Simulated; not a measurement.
# SrTiO₃: from ε₂ to the dielectric constant ε∞

Tausonite (SrTiO₃) in the cubic space group Pm3̄m, a = 3.905 Å. The response was computed with r²SCAN, for independent particles, on a mesh of 8 × 8 × 8 k-points with the bands interpolated in between, with Gaussian lines of 0.17 eV full width.

All transitions between bands add to the electrons' share of the dielectric constant, ε∞, each weighted by the inverse of its energy.

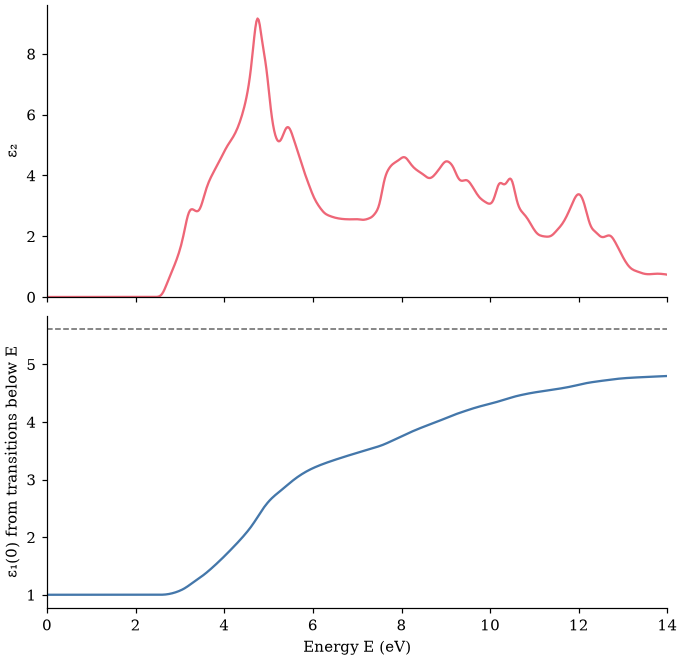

The lower curve adds up the transitions by ε₁(0) = 1 + (2/π) ∫ ε₂(E)/E dE, from zero to the energy on the axis. The dashed line marks where the run's own curve of ε₁ starts, 5.61. Half of what exceeds 1 is reached at 6.4 eV; transitions above 8 eV add 1.86. The integral ends at 4.80; the missing 0.82 belongs to transitions beyond the plot. Weighted with E instead of 1/E, the same integral counts electrons: up to 14 eV it comes to 7.8 electrons for each SrTiO₃.

Without local fields ε∞ as a rule comes out larger than with them. Excitons are missing, so measured absorption is stronger near its onset. Since r²SCAN tends to underestimate gaps, a measured ε∞ is probably lower.

The run (SCF, optical response and bands, r2SCAN, SrTiO3, 5 atoms, k-mesh 6×6×6, cutoff 500 eV, dense mesh 8×8×8) took 9.3 s on 4 threads of AMD EPYC 9B45 (Zen 5), shared host.
